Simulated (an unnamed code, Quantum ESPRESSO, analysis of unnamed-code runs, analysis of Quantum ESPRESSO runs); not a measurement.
# Reproducing a measured local vibrational mode: N3VH centre in diamond (Quantum ESPRESSO), part 3 of 3

Aim: the local vibrational mode of the N3VH centre in diamond, to be set beside the measurement. Set-up: PBE, GBRV 1.5 PBE, 64-site cell, PBE lattice, k: the zone centre alone, anharmonic cut along the mode, start relaxed with the unnamed code. The model is a cell of 64 host atoms with 1 site emptied, N put on another atom's site, N put on another atom's site, N put on another atom's site and H put in between. The frequencies come from force constants among the defect atom and its neighbours, with the masses of the isotopes named.

Quantum ESPRESSO 7.5; PBE, GBRV 1.5 PBE, 64-site cell, PBE lattice, k: the zone centre alone, anharmonic cut along the mode, start relaxed with the unnamed code.

So far. Step 2 (Relaxation, charge 0): Neighbours of the added atoms: H64: C48 1.08, N41 1.96, N26 1.96 Å.

## Step 5: Point 1 along the mode

A light atom samples the curved part of its well, so the energy is mapped along the mode and the one-dimensional Schrödinger equation solved on it.

This step: Quantum ESPRESSO plane-wave DFT, PBE, GBRV 1.5 PBE potentials; single point of a defect supercell.

pw.in

```
&CONTROL
  calculation = 'scf'
  prefix = 'pwscf'
  outdir = './tmp'
  pseudo_dir = './pseudo'
  tprnfor = .true.
  disk_io = 'low'
/
&SYSTEM
  ibrav = 0
  nat = 64
  ntyp = 3
  ecutwfc = 45
  ecutrho = 360
  nbnd = 132
  occupations = 'smearing'
  smearing = 'fd'
  degauss = 0.00073499
  nosym = .true.
/
&ELECTRONS
  conv_thr = 6d-08
  electron_maxstep = 100
  mixing_beta = 0.5
/
ATOMIC_SPECIES
C     12.0110 c_pbe_v1.2.uspp.F.UPF
N     14.0070 n_pbe_v1.2.uspp.F.UPF
H      1.0080 h_pbe_v1.4.uspp.F.UPF
CELL_PARAMETERS angstrom
   7.1418068620    0.0000000000    0.0000000000
   0.0000000000    7.1418068620    0.0000000000
   0.0000000000    0.0000000000    7.1418068620
ATOMIC_POSITIONS crystal
C     -0.0015785062   -0.0017071358    0.2499114013
C     -0.0015655607    0.2497276791   -0.0018194758
[... 1 atom line left out ...]
N      0.2379537710    0.2378260924    0.2374981706
C      0.1258326729    0.1257038361    0.3690505780
[... 7 atom lines left out ...]
C      0.1258321438    0.3802721462    0.6236187119
C      0.3803987266    0.1257025356    0.6236200206
[... 5 atom lines left out ...]
C      0.1253130159    0.6243290335    0.3799118266
[... 5 atom lines left out ...]
N      0.2379559628    0.5118240798    0.5114965758
[... 3 atom lines left out ...]
C      0.3695409639    0.6243309525    0.6241382626
[... 5 atom lines left out ...]
C      0.6244572917    0.1251839903    0.3799123126
[... 4 atom lines left out ...]
N      0.5119507812    0.2378244037    0.5114976012
[... 3 atom lines left out ...]
C      0.6244565836    0.3694117580    0.6241375517
[... 2 atom lines left out ...]
C      0.5056252778    0.5054925565    0.2438342642
[... 15 atom lines left out ...]
H      0.4442338384    0.4440816830    0.3052636035
K_POINTS gamma
```

Run with:

```bash
$ OMP_NUM_THREADS=1 pw.x -in pw.in > pw.out
```

What it wrote:

```text
[banner, memory and clock lines left out]
          URL

     gamma-point specific algorithms are used

     G-vector sticks info

     bravais-lattice index     =            0
     lattice parameter (alat)  =      13.4961  a.u.
     unit-cell volume          =    2458.2209 (a.u.)^3
     number of atoms/cell      =           64
     number of atomic types    =            3
     number of electrons       =       256.00
     number of Kohn-Sham states=          132
     kinetic-energy cutoff     =      45.0000  Ry
     charge density cutoff     =     360.0000  Ry
     scf convergence threshold =      6.0E-08
     mixing beta               =       0.5000
     number of iterations used =            8  plain     mixing
     Exchange-correlation=  SLA  PW   PBX  PBC
                           (   1   4   3   4   0   0   0)

     celldm(1)=  13.496059  celldm(2)=   0.000000  celldm(3)=   0.000000
     celldm(4)=   0.000000  celldm(5)=   0.000000  celldm(6)=   0.000000

     crystal axes: (cart. coord. in units of alat)
               a(1) = (   1.000000   0.000000   0.000000 )
               a(2) = (   0.000000   1.000000   0.000000 )
               a(3) = (   0.000000   0.000000   1.000000 )

     reciprocal axes: (cart. coord. in units 2 pi/alat)
               b(1) = (  1.000000  0.000000  0.000000 )
               b(2) = (  0.000000  1.000000  0.000000 )
               b(3) = (  0.000000  0.000000  1.000000 )

     PseudoPot. # 1 for C  read from file:
     c_pbe_v1.2.uspp.F.UPF
     Pseudo is Ultrasoft + core correction, Zval =  4.0
     Generated by new atomic code, or converted to UPF format
     Using radial grid of  721 points,  4 beta functions with:
                l(1) =   0
                l(2) =   0
                l(3) =   1
                l(4) =   1
     Q(r) pseudized with  8 coefficients,  rinner =    1.100   1.100   1.100

     PseudoPot. # 2 for N  read from file:
     n_pbe_v1.2.uspp.F.UPF
     Pseudo is Ultrasoft + core correction, Zval =  5.0
     Generated by new atomic code, or converted to UPF format
     Using radial grid of  729 points,  4 beta functions with:
                l(1) =   0
                l(2) =   0
                l(3) =   1
                l(4) =   1
     Q(r) pseudized with  8 coefficients,  rinner =    0.900   0.900   0.900

     PseudoPot. # 3 for H  read from file:
     h_pbe_v1.4.uspp.F.UPF
     Pseudo is Ultrasoft, Zval =  1.0
     Generated by new atomic code, or converted to UPF format
     Using radial grid of  615 points,  2 beta functions with:
                l(1) =   0
                l(2) =   0
     Q(r) pseudized with  8 coefficients,  rinner =    0.700

     atomic species   valence    mass     pseudopotential
     C                 4.00    12.01100     C ( 1.00)
     N                 5.00    14.00700     N ( 1.00)
     H                 1.00     1.00800     H ( 1.00)

     No symmetry found

   Cartesian axes

     site n.     atom                  positions (alat units)
         1        C      tau(   1) = (  -0.0015785  -0.0017071   0.2499114  )
         2        C      tau(   2) = (  -0.0015656   0.2497277  -0.0018195  )
         3        C      tau(   3) = (   0.2498584  -0.0016928  -0.0018195  )
         4        N      tau(   4) = (   0.2379538   0.2378261   0.2374982  )
         5        C      tau(   5) = (   0.1258327   0.1257038   0.3690506  )
         6        C      tau(   6) = (   0.1253122   0.3694107   0.1249930  )
         7        C      tau(   7) = (   0.3695403   0.1251855   0.1249939  )
         8        C      tau(   8) = (   0.0003737   0.0002451   0.7490771  )
         9        C      tau(   9) = (   0.0028503   0.2522919   0.4970307  )
        10        C      tau(  10) = (   0.2524199   0.0027210   0.4970303  )
        11        C      tau(  11) = (   0.2524182   0.2522910   0.7466014  )
[...]
26        N      tau(  26) = (   0.2379560   0.5118241   0.5114966  )
[...]
41        N      tau(  41) = (   0.5119508   0.2378244   0.5114976  )
[...]
59        C      tau(  59) = (   0.7491930   0.7490648   0.7495979  )
        60        C      tau(  60) = (   0.6242212   0.6240917   0.8733411  )
        61        C      tau(  61) = (   0.6242331   0.8734003   0.6251016  )
        62        C      tau(  62) = (   0.8735275   0.6241039   0.6251019  )
        63        C      tau(  63) = (   0.8746602   0.8745309   0.8747907  )
        64        H      tau(  64) = (   0.4442338   0.4440817   0.3052636  )

     number of k points=     1  Fermi-Dirac smearing, width (Ry)=  0.0007
                       cart. coord. in units 2pi/alat
        k(    1) = (   0.0000000   0.0000000   0.0000000), wk =   2.0000000

     Dense  grid:   141621 G-vectors     FFT dimensions: (  81,  81,  81)

     Smooth grid:    50189 G-vectors     FFT dimensions: (  60,  60,  60)

     Initial potential from superposition of free atoms

     starting charge     255.9975, renormalised to     256.0000
     Starting wfcs are  253 randomized atomic wfcs

     Self-consistent Calculation

     iteration #  1     ecut=    45.00 Ry     beta= 0.50
     Davidson diagonalization with overlap
     ethr =  1.00E-02,  avg # of iterations =  2.0

     total energy              =    -749.47555877 Ry
     estimated scf accuracy    <       4.10178685 Ry

     iteration #  2     ecut=    45.00 Ry     beta= 0.50
     Davidson diagonalization with overlap
     ethr =  1.60E-03,  avg # of iterations =  2.0

     total energy              =    -749.46876234 Ry
     estimated scf accuracy    <       0.59183234 Ry

     iteration #  3     ecut=    45.00 Ry     beta= 0.50
     Davidson diagonalization with overlap
     ethr =  2.31E-04,  avg # of iterations =  2.0

     total energy              =    -749.51477214 Ry
     estimated scf accuracy    <       0.02384875 Ry

     iteration #  4     ecut=    45.00 Ry     beta= 0.50
     Davidson diagonalization with overlap
     c_bands:  1 eigenvalues not converged
     ethr =  9.32E-06,  avg # of iterations = 20.0

     total energy              =    -749.52005151 Ry
     estimated scf accuracy    <       0.00327857 Ry

     iteration #  5     ecut=    45.00 Ry     beta= 0.50
     Davidson diagonalization with overlap
     ethr =  1.28E-06,  avg # of iterations =  9.0

     total energy              =    -749.52070795 Ry
     estimated scf accuracy    <       0.00041418 Ry

     iteration #  6     ecut=    45.00 Ry     beta= 0.50
     Davidson diagonalization with overlap
     ethr =  1.62E-07,  avg # of iterations =  2.0

     total energy              =    -749.52078029 Ry
     estimated scf accuracy    <       0.00005543 Ry

     iteration #  7     ecut=    45.00 Ry     beta= 0.50
     Davidson diagonalization with overlap
     ethr =  2.17E-08,  avg # of iterations =  3.0

     total energy              =    -749.52078899 Ry
     estimated scf accuracy    <       0.00000652 Ry

     iteration #  8     ecut=    45.00 Ry     beta= 0.50
     Davidson diagonalization with overlap
     ethr =  2.55E-09,  avg # of iterations =  2.0

     total energy              =    -749.52079058 Ry
     estimated scf accuracy    <       0.00000035 Ry

     iteration #  9     ecut=    45.00 Ry     beta= 0.50
     Davidson diagonalization with overlap
     ethr =  1.35E-10,  avg # of iterations =  5.0

     total energy              =    -749.52079070 Ry
     estimated scf accuracy    <       0.00000012 Ry

     iteration # 10     ecut=    45.00 Ry     beta= 0.50
     Davidson diagonalization with overlap
     ethr =  4.51E-11,  avg # of iterations =  2.0

     End of self-consistent calculation

          k = 0.0000 0.0000 0.0000 (  6267 PWs)   bands (ev):

    -8.6527  -7.0267  -7.0267  -6.5564  -6.1787  -6.1787  -5.9923  -4.9888
    -4.9888  -4.4346  -4.0356  -4.0356  -4.0046  -3.9805  -3.9805  -3.9063
    -3.8437  -3.8437  -3.6072  -2.9007  -2.8769  -2.8769  -2.6451  -0.4047
    -0.3749  -0.3749  -0.3041  -0.3041  -0.2857   0.0988   0.1229   0.1229
     0.4829   0.6413   0.6413   0.7618   0.7801   0.8889   0.8889   1.0021
     1.0021   1.1114   1.1114   1.1334   2.4211   3.8061   3.8935   3.8935
     3.9634   4.0810   4.0811   4.0869   4.1916   4.1916   4.3694   4.3694
     4.5420   4.5421   4.5636   4.6245   4.6245   4.6748   4.7444   4.7499
     4.7499   4.8680   5.0123   5.0123   5.0522   5.1404   5.1567   5.1567
     5.3070   5.3071   5.4134   5.4371   5.4371   5.6127   5.9959   5.9959
     6.4494   6.5620   6.5979   6.5979   6.8945   6.8945   6.9119   8.0341
     8.2922   8.2922   8.3842   8.3843   8.5449   8.5799   8.5799   8.6780
     8.8106   8.8106   8.8713   8.8787   8.9023   8.9023   9.2766   9.2766
     9.5216   9.5691   9.5691   9.6268   9.9446   9.9688   9.9688   9.9928
     9.9958   9.9958  10.1175  10.1175  10.1269  10.1449  10.1449  10.1999
    10.2120  10.2120  11.2805  11.9924  11.9924  12.8944  13.4849  13.4849
    17.1929  17.3185  17.3187  17.5443

     the Fermi energy is    14.3447 ev

!    total energy              =    -749.52079073 Ry
     estimated scf accuracy    <       0.00000001 Ry
     smearing contrib. (-TS)   =       0.00000000 Ry
     internal energy E=F+TS    =    -749.52079073 Ry

     The total energy is F=E-TS. E is the sum of the following terms:
     one-electron contribution =     233.20752154 Ry
     hartree contribution      =      72.30948262 Ry
     xc contribution           =    -238.35085075 Ry
     ewald contribution        =    -816.68694414 Ry

     convergence has been achieved in  10 iterations

     Forces acting on atoms (cartesian axes, Ry/au):

     atom    1 type  1   force =    -0.00032999   -0.00033052   -0.00074118
     atom    2 type  1   force =    -0.00017804    0.00020753   -0.00044529
     atom    3 type  1   force =     0.00019661   -0.00018190   -0.00044335
     atom    4 type  2   force =     0.00550896    0.00550640   -0.00045291
     atom    5 type  1   force =     0.00223392    0.00223943    0.00010085
     atom    6 type  1   force =     0.00087073   -0.00128771    0.00135226
     atom    7 type  1   force =    -0.00129013    0.00086464    0.00134633
     atom    8 type  1   force =     0.00019391    0.00019633   -0.00019470
     atom    9 type  1   force =    -0.00052462    0.00021476   -0.00021716
     atom   10 type  1   force =     0.00021190   -0.00052270   -0.00021385
[...]
atom   60 type  1   force =    -0.00003815   -0.00003631   -0.00035378
     atom   61 type  1   force =     0.00033343    0.00016268   -0.00024098
     atom   62 type  1   force =     0.00016763    0.00033258   -0.00024292
     atom   63 type  1   force =     0.00010422    0.00010974   -0.00009973
     atom   64 type  3   force =    -0.73209020   -0.73226539    0.73242770

     Total force =     1.788656     Total SCF correction =     0.000150
```

## Step 6: Anharmonic fundamental

Analysis of the runs above: one-dimensional Schroedinger equation on a polynomial through Quantum ESPRESSO plane-wave DFT, PBE, GBRV 1.5 PBE potentials energies along the local mode.

Table of energy by normal coordinate:

```
normal coordinate (amu½ Å)  energy (eV)
                    -0.306         3.72
                    -0.224         1.64
                    -0.153        0.642
                    -0.076        0.135
                     0.000            0
                     0.076       0.0957
                     0.153        0.328
                     0.224        0.614
                     0.306        0.977
                     0.387         1.35
```

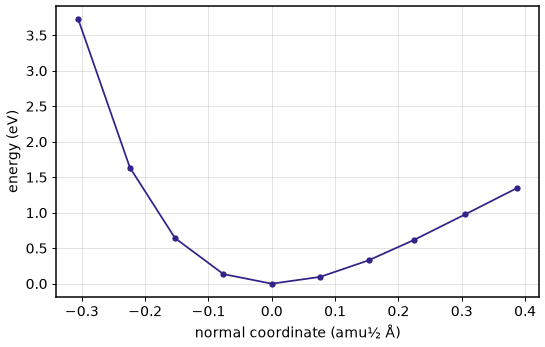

Energy, plotted against normal coordinate.

## Step 7: Outcome

- distance from the defect atom to its nearest neighbour: 1.076 Å
- C-H stretch, 1H: 3105 cm⁻¹
- C-H bend, 1H: 1329 cm⁻¹

**Reading.** C-H stretch, 1H: computed 3105 cm⁻¹, measured 3107 cm⁻¹; 2 cm⁻¹ (0 %) below the measurement. C-H bend, 1H: computed 1329 cm⁻¹, measured 1405 cm⁻¹; 76 cm⁻¹ (5 %) below the measurement. The anharmonic cut moves the C-H stretch, 1H from 3250 to 3105 cm⁻¹; a straight cut leaves out the coupling to the other modes. Only the named neighbours move, so modes near the host's band are approximate. Limits: the zone centre alone is a coarse sampling for this cell; the periodic copies of the defect are only 7.1 Å apart.

[Logs are printed without paths, hosts, clocks, repeated set-up lines and the standing remarks that a program may print on its own settings, such as how far it seeks lower states.]

[Hosts, paths, dates, database ids (printed as entryN), source tags and the programs' standing remarks are cut or masked in the printed files.]

[For some hosts the program warned that the k-mesh of the response run may be too coarse for force constants and the static dielectric constant; such warnings are not shown here.]
